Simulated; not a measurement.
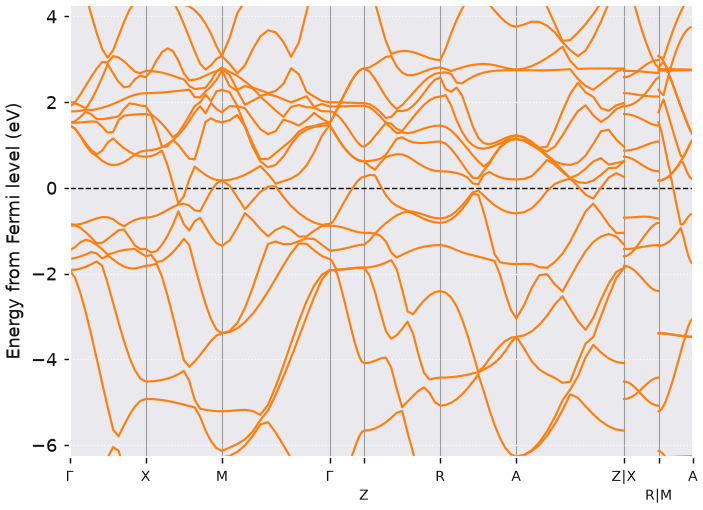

Band structure of Ti2GeSe, space group P4/mmm, 4 atoms in the cell. DFT PBE, scalar-relativistic, plane waves, PAW, no spin polarisation, 16×16×8 k mesh. Energies are counted from the Fermi level.

A metal: 2 bands cross the Fermi level along this path. The last band that the electron count would fill rises to 0.34 eV above the Fermi level between A and Z, leaving holes there, and the next band dips to 0.37 eV below it between X and M, holding electrons: an overlap of 0.71 eV. At M the nearest levels lie 1.35 eV below and 0.17 eV above the Fermi level.

The structure is an invented one, so it need not be a known or stable phase.

Cost: the PBE single point behind this (4 atoms in its input) took 1.8 min of wall time on one thread of Arm Neoverse V1, with a peak memory of 0.84 GiB. The host was shared with other jobs. The program was a development build.
